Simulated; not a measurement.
## Single-point calculation of RuN2

System: RuN2 (6 atoms in the cell).
Method: DFT, PBE, plane waves, PAW, no spin polarisation.

The structure derives from a Materials Project entry. Figures and captions count atoms from 1; the log counts them from 0 in places.

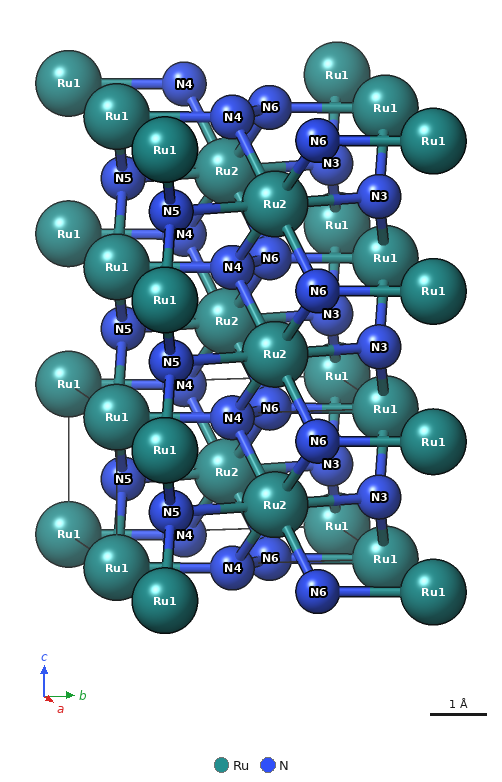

**Figure 1.** The structure as given in the input (ball-and-stick view of the cell of the calculation, repeated 2 × 1 × 3, seen slightly off an axis; atoms are numbered from 1 in the order of the input).

**Input file**
```yaml
crystal:
  lattice:
    - [4.0945555427, 0.0, 0.0]
    - [0.0, 4.9081377946, 0.0]
    - [0.0, 0.0, 2.7172927466]
  atoms:
    - { symbol: Ru, position: [0.0, 0.0, 0.0] }
    - { symbol: Ru, position: [0.5, 0.5, 0.5] }
    - { symbol: "N", position: [0.3782690792, 0.9085146718, 0.5] }
    - { symbol: "N", position: [0.1217309208, 0.4085146718, 0.0] }
    - { symbol: "N", position: [0.6217309208, 0.0914853282, 0.5] }
    - { symbol: "N", position: [0.8782690792, 0.5914853282, 0.0] }
basis:
  ecutwfc: 420
kpoints:
  mp_grid: { grid: [10, 8, 14] }
hamiltonian:
  xc: pbe
scf:
  occupations: { method: cold, width: 0.005 }
output:
  forces: true
  eigenvalues: true
  stress: true
```

Hardware: 1 thread of Intel Xeon @ 2.50GHz (Skylake/Cascade Lake), 189 GiB of memory available, shared host.

Run as:
```bash
dft run input.yaml --threads 1 --pin off --max-ram 2560MiB --backend cpu --events-out ev --progress --plain --runs-dir out
```

**Log**
```
Engine: dft, x86_64-unknown-linux-gnu
Pseudopotentials: kind: paw
Pseudopotential: Ru, paw, valence charge 16, recommended cutoff 420 eV (normal), Ru.paw
Pseudopotential: N, paw, valence charge 5, recommended cutoff 420 eV (normal), N.paw
Functional definition: PBE
  parameter kappa = 0.804
  parameter beta = 0.06672455060314922
  exchange = pbe_x(kappa = kappa, mu = beta*pi^2/3)
  correlation = pbe_c(beta = beta)
Crystal: 6 atoms, lattice volume = 54.608 Å³
Basis set: ecut = 420 eV, 1077 PW (Γ), exchange–correlation on 60×72×40 points (8 copies of the dense FFT grid, shifted against one another)
Bands: 32, of which v1, the nominal top of the filled ones, is band 26 counted from 1 (25 counted from 0)
Symmetry: 8 space group operations
Space group: Pnnm (ITA 58), of the structure as read, at distance tolerance 3.8e-5 Å
k-points: 240 of 1120
Non-local potential: Ru, projectors of the file, l = 0: 3, l = 1: 2, l = 2: 2, l = 3: 1
Non-local potential: N, projectors of the file, l = 0: 2, l = 1: 2, l = 2: 1
PAW form: soft (Blöchl's): semilocal exchange-correlation on the pseudo side does not see the compensation charge
PAW one-centre angular grid: Ru, 590 points (default); XC on 64 Gauss nodes
PAW one-centre angular grid: N, 110 points (default); XC on 64 Gauss nodes
Initial density: superposition of atomic densities (neutral atoms: chi_scale 0, normalization atom), corrected by the library's trained network
Initial wavefunctions: pseudopotential atomic-orbital guess
Functional: x = pbe(κ = 0.804, μ = 0.2195149727645171), c = pbe(β = 0.06672455060314922)
SCF iter   1: F=—  HF=-13291.188821 eV  |F-HF|=—  |Δ(HF+E_count)|=         —  Δρ=1.73e-2  dr2=1.13e-1  ethr=1.77e-3  ⟨swp⟩=6.2  Hψ=31043  notcnv=0
preconditioner: auto → Kerker (q_TF=auto, 2.706 Å⁻¹)  [metal: Δε(μ)=0.001 eV  Ē_g=9.696 eV  σ=0.005 eV  W_gap=0.15  n_scr=16 (ndim 8)  ℏωp=30.1 eV  f_vac=0.000  D(μ)=3.01/eV (n_scr^D=34)]
SCF iter   2: F=—  HF=-13291.172810 eV  |F-HF|=—  |Δ(HF+E_count)|=   1.60e-2  S|Δr|=    0.00e0  Δρ=8.92e-3  dr2=3.62e-2  ethr=2.17e-4  ⟨swp⟩=1.9  Hψ=10300  notcnv=0  defer=363
SCF iter   3: F=—  HF=-13291.165546 eV  |F-HF|=—  |Δ(HF+E_count)|=   7.26e-3  S|Δr|=    0.00e0  Δρ=1.44e-3  dr2=5.36e-4  ethr=6.97e-5  ⟨swp⟩=2.3  Hψ=11842  notcnv=0  defer=404
SCF iter   4: F=—  HF=-13291.165472 eV  |F-HF|=—  |Δ(HF+E_count)|=   7.36e-5  S|Δr|=    0.00e0  Δρ=5.37e-4  dr2=1.65e-4  ethr=1.03e-6  ⟨swp⟩=2.0  Hψ=14182  notcnv=0  defer=404
SCF iter   5: F=—  HF=-13291.165458 eV  |F-HF|=—  |Δ(HF+E_count)|=   1.45e-5  S|Δr|=    0.00e0  Δρ=1.41e-4  dr2=1.02e-5  ethr=3.17e-7  ⟨swp⟩=1.4  Hψ=7564  notcnv=0  defer=404
SCF iter   6: F=—  HF=-13291.165489 eV  |F-HF|=—  |Δ(HF+E_count)|=   3.19e-5  S|Δr|=    0.00e0  Δρ=3.07e-5  dr2=3.33e-7  ethr=1.97e-8  ⟨swp⟩=2.3  Hψ=10397  notcnv=0  defer=404
SCF iter   7: F=-13291.165490 eV  HF=-13291.165490 eV  |F-HF|=4.47e-9  |Δ(HF+E_count)|=   5.98e-8  S|Δr|=    0.00e0  Δρ=6.67e-6  dr2=2.20e-8  ethr=1.92e-10  ⟨swp⟩=8.5  Hψ=29181  notcnv=0
SCF 1 converged in 7 iterations: F = -13291.165490 eV  dr2 = 2.20e-8
  greatest PAW one-centre occupation: 0.998 electrons in one spin orbital (limit 2), on the Ru atom at site 0 (counted from 0), in its partial waves of l = 0
SCF converged after 7 iterations
Stability not checked: this state was not tested for a lower state beside it, because cold or Methfessel-Paxton smearing, or corrected tetrahedra, fill the levels in a way that the test cannot read (fill_not_monotonic; see scf.lower_state_search)
Free energy (F): -13291.165490 eV
Harris-Foulkes:  -13291.165490 eV  (|F-HF|=4.47e-9)
Internal energy: -13291.165481 eV  (E = F + TS)
E sigma→0 (E₀):  -13291.165487 eV
Entropy (-TS):   -0.000009 eV (-0.001 meV/atom)
Fermi energy:    16.354713 eV
--- Per-component energies (eV) ---
  E_band       = -188.138448
  E_kinetic    = 1547.113760
  E_local      = -3625.868429  (includes V_loc(G=0)·N_el)
  E_nonlocal   = 871.598633
  E_hartree    = 1158.502037
  E_xc         = -617.881381
  E_vxc        = -779.490200  (∫ρ·V_xc dr)
  E_paw        = -7429.780094  (= ΣΔE_a)
  E_vpaw       = -518.499312  (= ΣTr[D̂ρ^β])
  E_aug_tail   = 0.000105  (compensation charges beyond the density's cutoff)
  E_ewald      = -5194.850112
  E_smearing   = -0.000009  (= −TS)
  E_closure    = -0.000000  (closes the sum)
  Σ components = -13291.165490   (vs F -13291.165490, Δ=0.00e0)
--- Forces (eV/Å), atoms counted from 1 ---
  atom   1  Ru     0.00000000    -0.00000000     0.00000000
  atom   2  Ru     0.00000000    -0.00000000     0.00000000
  atom   3  N      0.00376667    -0.02103593     0.00000000
  atom   4  N     -0.00376667    -0.02103593    -0.00000000
  atom   5  N     -0.00376667     0.02103593    -0.00000000
  atom   6  N      0.00376667     0.02103593     0.00000000
  max |Σ_I F_I| component: 1.04e-17 eV/Å
--- Stress (GPa, compression-positive) ---
       -0.115342      -0.000000       0.000000
       -0.000000       0.146275       0.000000
        0.000000       0.000000      -0.074723
  P = ⅓ Tr σ = -0.0146 GPa (-0.146 kbar)
--- Band table (eV; the first three rows and the last of 240) ---
  k-point 0: bands = ["-56.3245", "-56.3164", "-26.3667", "-26.3514", "-26.3427", "-26.3283", "-26.1296", "-26.0850", "-4.3329", "-3.6879", "4.8160", "5.2177", "7.9828", "8.5522", "10.2349", "10.9477", "11.1153", "11.1868", "12.4816", "13.1341", "13.6127", "13.6550", "14.1759", "14.6878", "15.2909", "15.9844", "16.1975", "16.5069", "20.5715", "21.6819", "21.7864", "23.0852"]
  k-point 1: bands = ["-56.3218", "-56.3138", "-26.3933", "-26.3785", "-26.3386", "-26.3246", "-26.1265", "-26.0831", "-4.2857", "-3.6541", "4.8088", "5.1795", "8.0541", "8.5953", "10.0812", "11.0366", "11.0628", "11.2026", "12.2815", "12.6944", "13.6762", "13.8214", "14.5429", "14.7036", "15.4883", "15.9127", "16.1827", "16.3806", "20.5550", "21.5385", "21.6596", "23.0971"]
  k-point 2: bands = ["-56.3140", "-56.3067", "-26.4674", "-26.4539", "-26.3269", "-26.3143", "-26.1178", "-26.0779", "-4.1497", "-3.5587", "4.7829", "5.0716", "8.2538", "8.6880", "9.7457", "10.8816", "10.9406", "11.2718", "11.9760", "12.2646", "13.6245", "14.3076", "14.7329", "15.1340", "15.8480", "15.9109", "16.0591", "16.1402", "20.5028", "21.1696", "21.3196", "23.0636"]
  k-point 239: bands = ["-56.2665", "-56.2665", "-26.8837", "-26.8837", "-26.2604", "-26.2604", "-26.0592", "-26.0592", "-3.1869", "-3.1869", "5.0394", "5.0394", "8.1815", "8.1815", "9.5768", "9.5768", "9.7996", "9.7996", "12.5548", "12.5548", "13.8265", "13.8265", "15.5113", "15.5113", "15.6235", "15.6235", "18.4187", "18.4187", "20.3061", "20.3061", "21.8916", "21.8916"]
```

**Results in brief**

| quantity | value |
| --- | --- |
| outcome | converged |
| space group (tolerance 0.01 Å) | Pnnm (58) |
| electrons treated | 52 |
| free energy | −13291.1655 eV |
| Fermi energy | 16.355 eV |
| gap on the k-point mesh | none (metallic) |
| pressure | −0.01 GPa |
| largest force (length of the vector) | 0.021 eV/Å |
| wall time | 38 s |
| peak memory | 0.57 GiB |

Settings chosen away from the usual ones: scf.occupations.method set to cold (from gaussian); scf.occupations.width set to 0.005 (from 0.1).
